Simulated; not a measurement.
**Run report: AlN, geometry relaxation (part 1 of 3)**

The run: geometry relaxation of AlN (slab, 20 atoms in the cell). Method and program: DFT PBE, scalar-relativistic, plane waves, PAW, no spin polarisation.

The structure derives from an entry of the Crystallography Open Database. The input holds or restrains some coordinates. Forces given for the steps count only the free coordinates. It belongs to a series of runs on one base structure; here: clean surface, atoms relaxed.

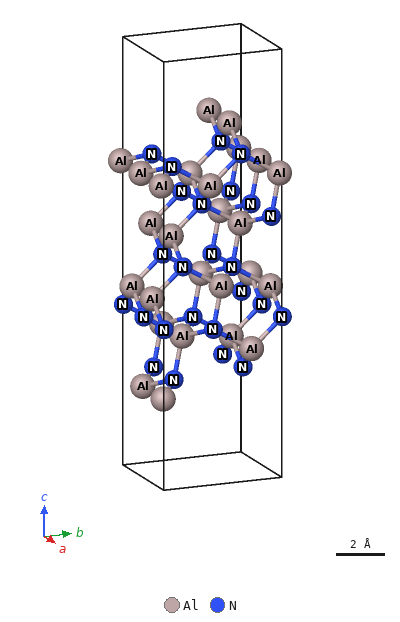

*The structure as given in the input (ball-and-stick view of the 2 × 1 repeat of the cell, with the vacuum cut short, seen slightly off an axis). An atom can appear more than once, as a periodic image.*

**Summary**

| quantity | value |
| --- | --- |
| outcome | converged under the restraints of the input |
| electrons treated | 80 |
| free energy | −9235.1418 eV |
| work function, top face | 3.99 eV |
| work function, bottom face | 3.51 eV |
| Fermi energy | 1.392 eV |
| gap on the k-point mesh | none (metallic) |
| final volume | 501.02 Å³ |
| work function (upper face) | 3.99 eV |
| largest force (length of the vector) at the end, held atoms and coordinates included | 3.069 eV/Å |
| hardware | 2 threads of Intel Xeon (Granite Rapids), 32 GiB of memory available, shared host |
| wall time | 4 min (CPU time 7.9 min) |
| peak memory | 1.1 GiB |

**Notes**

Warnings of the run: the k-point mesh lowers the symmetry that the run can use.

**Input file**
```yaml
crystal:
  lattice:
    - [3.11100215, 0.0, 0.0]
    - [-1.55550108, 5.66032109, 0.0]
    - [0.0, 0.0, 28.452268323]
  atoms:
    - { symbol: Al, position: [0.5377597, 0.07551939, 0.2987459525] }
    - { symbol: "N", position: [0.1199923, 0.2399846, 0.3169282194] }
    - { symbol: "N", position: [0.38887215, 0.77774429, 0.3308078064] }
    - { symbol: Al, position: [0.88215894, 0.76431788, 0.3681438978] }
    - { symbol: Al, position: [0.15103879, 0.30207758, 0.3820234847] }
    - { symbol: "N", position: [0.73327139, 0.46654278, 0.4002057517] }
    - { symbol: "N", position: [0.00215124, 0.00430248, 0.4140853386] }
    - { symbol: Al, position: [0.49543803, 0.99087606, 0.4514214404] }
    - { symbol: Al, position: [0.76431788, 0.52863576, 0.4653010274] }
    - { symbol: "N", position: [0.34655048, 0.69310096, 0.4834832839] }
    - { symbol: "N", position: [0.61543033, 0.23086066, 0.4973628813] }
    - { symbol: Al, position: [0.10871712, 0.21743424, 0.5346989726] }
    - { symbol: Al, position: [0.37759697, 0.75519394, 0.5485785596] }
    - { symbol: "N", position: [0.95982957, 0.91965914, 0.5667608266] }
    - { symbol: "N", position: [0.22870942, 0.45741884, 0.5806404135] }
    - { symbol: Al, position: [0.72199621, 0.44399243, 0.6179765153] }
    - { symbol: Al, position: [0.99087606, 0.98175212, 0.6318561022] }
    - { symbol: "N", position: [0.57310866, 0.14621733, 0.6500383588] }
    - { symbol: "N", position: [0.84198851, 0.68397702, 0.6639179562] }
    - { symbol: Al, position: [0.3352753, 0.67055061, 0.7012540475] }
basis:
  ecutwfc: 420.0
  fft_grid_basis: typed
kpoints:
  mp_grid: { grid: [9, 5, 1] }
hamiltonian:
  xc: pbe
scf:
  occupations: { method: gaussian, width: 0.05 }
output:
  forces: true
  eigenvalues: true
efield:
  axis: 3
  dipole_correction: true
  ramp_width: 0.04
relax:
  adjacent_minimum: "off"
  f_tol: 0.04
  max_steps: 40
  constraints: [{ sites: [0, 1, 2, 3, 4, 5, 6, 7, 8, 9] }]
```

Launched with:
```bash
dft run input.yaml --threads 2 --pin off --max-ram 4423MiB --backend cpu --events-out ev --progress --plain --runs-dir out
```

**Log**
```
Warning: crystal.symmetry: narrowed to the stabiliser of the k-point mesh — unitary ops 2 → 1; excluded 1 operation that carries a point of the 9×5×1 mesh (shift [0, 0, 0]) off the mesh (the run samples exactly the mesh kpoints.mp_grid names, as under crystal.symmetry.detect: false, and its converged state has the mesh's symmetry, not the crystal's; ε∞, the Born charges and the force constants of a linear response (`dielectric:` by the response, `phonons.method: dfpt`) are averaged over those of the crystal's operations that the state keeps within a tolerance, where `mesh_tensors`, `unaveraged_element` or `gamma_mean_max_change_ev_ang2` stands beside them; a row that `dielectric.field_direction` solves alone is averaged likewise, with nothing beside; a Γ-centred mesh of equal divisions is mapped onto itself by every operation and keeps the whole group, as does a half-shifted one under kpoints.further_shifts: images)
Engine: dft, x86_64-unknown-linux-gnu
Pseudopotentials: kind: paw
Pseudopotential: Al, paw, valence charge 3, recommended cutoff 420 eV (normal), Al.paw
Pseudopotential: N, paw, valence charge 5, recommended cutoff 420 eV (normal), N.paw
Functional definition: PBE
  parameter kappa = 0.804
  parameter beta = 0.06672455060314922
  exchange = pbe_x(kappa = kappa, mu = beta*pi^2/3)
  correlation = pbe_c(beta = beta)
Crystal: 20 atoms, lattice volume = 501.024 Å³
Basis set: ecut = 420 eV, 9781 PW (Γ), exchange–correlation on 48×80×384 points (8 copies of the dense FFT grid, shifted against one another)
Bands: 60, of which v1, the nominal top of the filled ones, is band 40 counted from 1 (39 counted from 0)
Symmetry: 1 space group operations
k-points: 23 of 45 (time reversal used)
Non-local potential: Al, projectors of the file, l = 0: 2, l = 1: 2, l = 2: 1
Non-local potential: N, projectors of the file, l = 0: 2, l = 1: 2, l = 2: 1
PAW form: soft (Blöchl's): semilocal exchange-correlation on the pseudo side does not see the compensation charge
PAW one-centre angular grid: Al, 110 points (default); XC on 64 Gauss nodes
PAW one-centre angular grid: N, 110 points (default); XC on 64 Gauss nodes
Initial density: superposition of atomic densities (neutral atoms: chi_scale 0, normalization atom), corrected by the library's trained network
Initial wavefunctions: pseudopotential atomic-orbital guess
Functional: x = pbe(κ = 0.804, μ = 0.2195149727645171), c = pbe(β = 0.06672455060314922)
SCF iter   1: F=—  HF=-9233.952802 eV  |F-HF|=—  |Δ(HF+E_count)|=         —  Δρ=1.12e-2  dr2=6.17e0  ethr=1.77e-3  p=-0.070 e·Å  D=-2.52e-2 V/Å  ΔV_dip=0.72 eV  dr2_dipole=3.87e0  V_vac-E_F(+/−)=4.17/3.46 eV  ⟨swp⟩=12.1  Hψ=9499  notcnv=0  defer=243
efield: sawtooth ramp at fractional position 0.9800 (placed from the atoms, in the widest stretch of the axis that holds none; the zero of the levels goes with the place), width 0.0400; the density the first Hamiltonian is built on has a dipole p = -0.070 e·Å; the dipole correction subtracts the counter field D = -2.52e-2 V/Å, which shifts the + side's vacuum level by +0.72 eV against the − side's; the planar-averaged density in the ramp window peaks in size at 4.0e-6 e/Å³
preconditioner: auto → LDOS  [metal: Δε(μ)=0.037 eV  Ē_g=11.199 eV  σ=0.050 eV  W_gap=0.40  n_scr=48 (ndim 8)  ℏωp=14.8 eV  f_vac=0.497  D(μ)=4.08/eV (n_scr^D=20)  β→1.0]
SCF iter   2: F=—  HF=-9234.283145 eV  |F-HF|=—  |Δ(HF+E_count)|=   3.30e-1  Δρ=2.29e-2  dr2=1.83e1  ethr=1.77e-3  p=-0.132 e·Å  D=-4.77e-2 V/Å  ΔV_dip=1.36 eV  dr2_dipole=5.29e0  V_vac-E_F(+/−)=4.43/3.07 eV  ⟨swp⟩=2.3  Hψ=1718  notcnv=0  defer=335  recentre
SCF iter   3: F=—  HF=-9233.834674 eV  |F-HF|=—  |Δ(HF+E_count)|=   4.48e-1  Δρ=3.85e-3  dr2=6.11e-1  ethr=1.77e-3  p=-0.116 e·Å  D=-4.18e-2 V/Å  ΔV_dip=1.19 eV  dr2_dipole=3.81e-1  V_vac-E_F(+/−)=4.53/3.34 eV  ⟨swp⟩=2.3  Hψ=1395  notcnv=0  defer=332
SCF iter   4: F=—  HF=-9233.829555 eV  |F-HF|=—  |Δ(HF+E_count)|=   5.12e-3  Δρ=2.40e-3  dr2=1.58e-1  ethr=7.63e-4  p=-0.095 e·Å  D=-3.42e-2 V/Å  ΔV_dip=0.97 eV  dr2_dipole=8.63e-2  V_vac-E_F(+/−)=4.54/3.57 eV  ⟨swp⟩=1.6  Hψ=1532  notcnv=0  defer=310
SCF iter   5: F=—  HF=-9233.826446 eV  |F-HF|=—  |Δ(HF+E_count)|=   3.11e-3  Δρ=1.15e-3  dr2=1.18e-2  ethr=1.98e-4  p=-0.097 e·Å  D=-3.52e-2 V/Å  ΔV_dip=1.00 eV  dr2_dipole=1.68e-3  V_vac-E_F(+/−)=4.57/3.57 eV  ⟨swp⟩=1.7  Hψ=1111  notcnv=0  defer=337
SCF iter   6: F=—  HF=-9233.826003 eV  |F-HF|=—  |Δ(HF+E_count)|=   4.42e-4  Δρ=5.21e-4  dr2=3.21e-3  ethr=1.47e-5  p=-0.095 e·Å  D=-3.42e-2 V/Å  ΔV_dip=0.97 eV  dr2_dipole=4.74e-4  V_vac-E_F(+/−)=4.61/3.64 eV  ⟨swp⟩=2.4  Hψ=1622  notcnv=0  defer=337
SCF iter   7: F=—  HF=-9233.826417 eV  |F-HF|=—  |Δ(HF+E_count)|=   4.13e-4  Δρ=2.59e-4  dr2=1.24e-3  ethr=4.01e-6  p=-0.097 e·Å  D=-3.52e-2 V/Å  ΔV_dip=1.00 eV  dr2_dipole=5.99e-4  V_vac-E_F(+/−)=4.63/3.63 eV  ⟨swp⟩=2.7  Hψ=1870  notcnv=0  defer=337
SCF iter   8: F=—  HF=-9233.826348 eV  |F-HF|=—  |Δ(HF+E_count)|=   6.85e-5  Δρ=1.03e-4  dr2=2.01e-4  ethr=1.55e-6  p=-0.097 e·Å  D=-3.50e-2 V/Å  ΔV_dip=1.00 eV  dr2_dipole=4.20e-5  V_vac-E_F(+/−)=4.64/3.64 eV  ⟨swp⟩=2.2  Hψ=1441  notcnv=0  defer=337
SCF iter   9: F=—  HF=-9233.826363 eV  |F-HF|=—  |Δ(HF+E_count)|=   1.53e-5  Δρ=7.00e-5  dr2=6.98e-5  ethr=2.52e-7  p=-0.097 e·Å  D=-3.51e-2 V/Å  ΔV_dip=1.00 eV  dr2_dipole=4.38e-7  V_vac-E_F(+/−)=4.64/3.64 eV  ⟨swp⟩=2.2  Hψ=1426  notcnv=0  defer=337
SCF iter  10: F=-9233.826359 eV  HF=-9233.826360 eV  |F-HF|=1.60e-6  |Δ(HF+E_count)|=   3.33e-6  Δρ=3.27e-5  dr2=9.76e-6  ethr=5.00e-8  p=-0.097 e·Å  D=-3.50e-2 V/Å  ΔV_dip=1.00 eV  dr2_dipole=3.52e-7  V_vac-E_F(+/−)=4.64/3.64 eV  ⟨swp⟩=25.1  Hψ=10296  notcnv=0
SCF 1 converged in 10 iterations: F = -9233.826359 eV  dr2 = 9.76e-6
  greatest PAW one-centre occupation: 0.799 electrons in one spin orbital (limit 2), on the N atom at site 1 (counted from 0), in its partial waves of l = 0
relax step   1: F+E_penalty+E_count = -9233.82635856 eV  Δ(F+E_penalty+E_count) = +0.000e0 eV  max|allowed force component| = 1.807e0 eV/Å  Δτ_max = 0.0000 Å  (10 SCF iters, dr2 threshold 4.00e-5 eV, accepted)
Initial density: handed on by an earlier stage of this run
Initial wavefunctions: those handed on with the density
iter 1 solved again at ethr=2.99e-4 eV; its pass at ethr=3.10e-3 eV (dr2=2.39e-1 eV) is discarded
SCF iter   1: F=—  HF=-9234.107320 eV  |F-HF|=—  |Δ(HF+E_count)|=         —  Δρ=3.79e-3  dr2=2.48e-1  ethr=2.99e-4  p=-0.097 e·Å  D=-3.50e-2 V/Å  ΔV_dip=1.00 eV  dr2_dipole=1.29e-1  V_vac-E_F(+/−)=4.60/3.61 eV  ⟨swp⟩=1.1  Hψ=5038  notcnv=0  defer=341
efield: sawtooth ramp at fractional position 0.9800 (handed on by an earlier solve), width 0.0400; the density the first Hamiltonian is built on has a dipole p = -0.097 e·Å; the dipole correction subtracts the counter field D = -3.50e-2 V/Å, which shifts the + side's vacuum level by +1.00 eV against the − side's; the planar-averaged density in the ramp window peaks in size at 6.3e-7 e/Å³
preconditioner: auto → LDOS  [insulator: Δε(μ)=0.092 eV  Ē_g=11.202 eV  σ=0.050 eV  W_gap=0.76  n_scr=48 (ndim 8)  ℏωp=14.8 eV  f_vac=0.497  D(μ)=4.26/eV (n_scr^D=20)  ε∞_Penn≈2.8  β→1.0]
SCF iter   2: F=—  HF=-9234.093255 eV  |F-HF|=—  |Δ(HF+E_count)|=   1.41e-2  Δρ=1.70e-3  dr2=2.79e-2  ethr=2.99e-4  p=-0.089 e·Å  D=-3.22e-2 V/Å  ΔV_dip=0.92 eV  dr2_dipole=7.64e-3  V_vac-E_F(+/−)=4.55/3.64 eV  ⟨swp⟩=2.6  Hψ=1891  notcnv=0  defer=341
SCF iter   3: F=—  HF=-9234.094603 eV  |F-HF|=—  |Δ(HF+E_count)|=   1.35e-3  Δρ=1.15e-3  dr2=1.59e-2  ethr=3.49e-5  p=-0.084 e·Å  D=-3.03e-2 V/Å  ΔV_dip=0.86 eV  dr2_dipole=3.80e-4  V_vac-E_F(+/−)=4.50/3.64 eV  ⟨swp⟩=2.1  Hψ=2241  notcnv=0  defer=342
SCF iter   4: F=—  HF=-9234.090263 eV  |F-HF|=—  |Δ(HF+E_count)|=   4.34e-3  Δρ=2.39e-4  dr2=1.55e-3  ethr=1.99e-5  p=-0.084 e·Å  D=-3.04e-2 V/Å  ΔV_dip=0.86 eV  dr2_dipole=7.17e-4  V_vac-E_F(+/−)=4.50/3.64 eV  ⟨swp⟩=2.0  Hψ=1920  notcnv=0  defer=345
SCF iter   5: F=—  HF=-9234.090198 eV  |F-HF|=—  |Δ(HF+E_count)|=   6.46e-5  Δρ=1.07e-4  dr2=7.57e-5  ethr=1.25e-7  p=-0.083 e·Å  D=-2.98e-2 V/Å  ΔV_dip=0.85 eV  dr2_dipole=1.28e-6  V_vac-E_F(+/−)=4.49/3.64 eV  ⟨swp⟩=19.4  Hψ=9794  notcnv=0
SCF iter   6: F=-9234.090197 eV  HF=-9234.090219 eV  |F-HF|=2.12e-5  |Δ(HF+E_count)|=   2.06e-5  Δρ=4.73e-5  dr2=2.61e-5  ethr=9.46e-8  p=-0.082 e·Å  D=-2.97e-2 V/Å  ΔV_dip=0.84 eV  dr2_dipole=6.28e-6  V_vac-E_F(+/−)=4.49/3.64 eV  ⟨swp⟩=14.0  Hψ=7200  notcnv=0
SCF 2 converged in 6 iterations: F = -9234.090197 eV  dr2 = 2.61e-5
[... from here on the iterations of each SCF are left out, up to the last one ...]
relax step   2: F+E_penalty+E_count = -9234.09019744 eV  Δ(F+E_penalty+E_count) = -2.638e-1 eV  max|allowed force component| = 1.232e0 eV/Å  Δτ_max = 0.1418 Å  (6 SCF iters, dr2 threshold 1.00e-4 eV, accepted)
efield: sawtooth ramp at fractional position 0.9800 (handed on by an earlier solve), width 0.0400; the density the first Hamiltonian is built on has a dipole p = -0.082 e·Å; the dipole correction subtracts the counter field D = -2.97e-2 V/Å, which shifts the + side's vacuum level by +0.84 eV against the − side's; the planar-averaged density in the ramp window peaks in size at 5.3e-7 e/Å³
preconditioner: auto → LDOS  [insulator: Δε(μ)=0.092 eV  Ē_g=11.235 eV  σ=0.050 eV  W_gap=0.57  n_scr=48 (ndim 8)  ℏωp=14.8 eV  f_vac=0.500  D(μ)=5.55/eV (n_scr^D=26)  ε∞_Penn≈2.7  β→1.0]
SCF 3 converged in 6 iterations: F = -9234.376592 eV  dr2 = 7.58e-5
relax step   3: F+E_penalty+E_count = -9234.37659167 eV  Δ(F+E_penalty+E_count) = -2.864e-1 eV  max|allowed force component| = 9.046e-1 eV/Å  Δτ_max = 0.1952 Å  (6 SCF iters, dr2 threshold 9.48e-5 eV, accepted)
efield: sawtooth ramp at fractional position 0.9800 (handed on by an earlier solve), width 0.0400; the density the first Hamiltonian is built on has a dipole p = -0.067 e·Å; the dipole correction subtracts the counter field D = -2.43e-2 V/Å, which shifts the + side's vacuum level by +0.69 eV against the − side's; the planar-averaged density in the ramp window peaks in size at 4.0e-7 e/Å³
preconditioner: auto → LDOS  [metal: Δε(μ)=0.012 eV  Ē_g=11.285 eV  σ=0.050 eV  W_gap=0.13  n_scr=48 (ndim 8)  ℏωp=14.8 eV  f_vac=0.504  D(μ)=5.07/eV (n_scr^D=26)  β→1.0]
SCF 4 converged in 7 iterations: F = -9234.654190 eV  dr2 = 3.18e-5
relax step   4: F+E_penalty+E_count = -9234.65418997 eV  Δ(F+E_penalty+E_count) = -2.776e-1 eV  max|allowed force component| = 9.562e-1 eV/Å  Δτ_max = 0.1952 Å  (7 SCF iters, dr2 threshold 1.00e-4 eV, accepted)
efield: sawtooth ramp at fractional position 0.9800 (handed on by an earlier solve), width 0.0400; the density the first Hamiltonian is built on has a dipole p = -0.057 e·Å; the dipole correction subtracts the counter field D = -2.07e-2 V/Å, which shifts the + side's vacuum level by +0.59 eV against the − side's; the planar-averaged density in the ramp window peaks in size at 9.4e-7 e/Å³
preconditioner: auto → LDOS  [metal: Δε(μ)=0.021 eV  Ē_g=11.386 eV  σ=0.050 eV  W_gap=0.23  n_scr=48 (ndim 8)  ℏωp=14.8 eV  f_vac=0.506  D(μ)=4.77/eV (n_scr^D=24)  β→1.0]
SCF 5 converged in 9 iterations: F = -9234.948493 eV  dr2 = 2.16e-5
relax step   5: F+E_penalty+E_count = -9234.94849296 eV  Δ(F+E_penalty+E_count) = -2.943e-1 eV  max|allowed force component| = 7.567e-1 eV/Å  Δτ_max = 0.1928 Å  (9 SCF iters, dr2 threshold 1.00e-4 eV, accepted)
efield: sawtooth ramp at fractional position 0.9800 (handed on by an earlier solve), width 0.0400; the density the first Hamiltonian is built on has a dipole p = -0.050 e·Å; the dipole correction subtracts the counter field D = -1.81e-2 V/Å, which shifts the + side's vacuum level by +0.51 eV against the − side's; the planar-averaged density in the ramp window peaks in size at 1.0e-6 e/Å³
preconditioner: auto → LDOS  [metal: Δε(μ)=0.026 eV  Ē_g=11.480 eV  σ=0.050 eV  W_gap=0.27  n_scr=48 (ndim 8)  ℏωp=14.8 eV  f_vac=0.507  D(μ)=4.29/eV (n_scr^D=20)  β→1.0]
SCF 6 converged in 8 iterations: F = -9235.092867 eV  dr2 = 5.42e-5
relax step   6: F+E_penalty+E_count = -9235.09286733 eV  Δ(F+E_penalty+E_count) = -1.444e-1 eV  max|allowed force component| = 6.149e-1 eV/Å  Δτ_max = 0.1950 Å  (8 SCF iters, dr2 threshold 1.00e-4 eV, accepted)
efield: sawtooth ramp at fractional position 0.9800 (handed on by an earlier solve), width 0.0400; the density the first Hamiltonian is built on has a dipole p = -0.044 e·Å; the dipole correction subtracts the counter field D = -1.59e-2 V/Å, which shifts the + side's vacuum level by +0.45 eV against the − side's; the planar-averaged density in the ramp window peaks in size at 6.0e-7 e/Å³
preconditioner: auto → LDOS  [insulator: Δε(μ)=0.111 eV  Ē_g=11.504 eV  σ=0.050 eV  W_gap=0.70  n_scr=48 (ndim 8)  ℏωp=14.8 eV  f_vac=0.506  D(μ)=3.53/eV (n_scr^D=12)  ε∞_Penn≈2.7  β→1.0]
SCF 7 converged in 6 iterations: F = -9235.136120 eV  dr2 = 6.60e-5
```
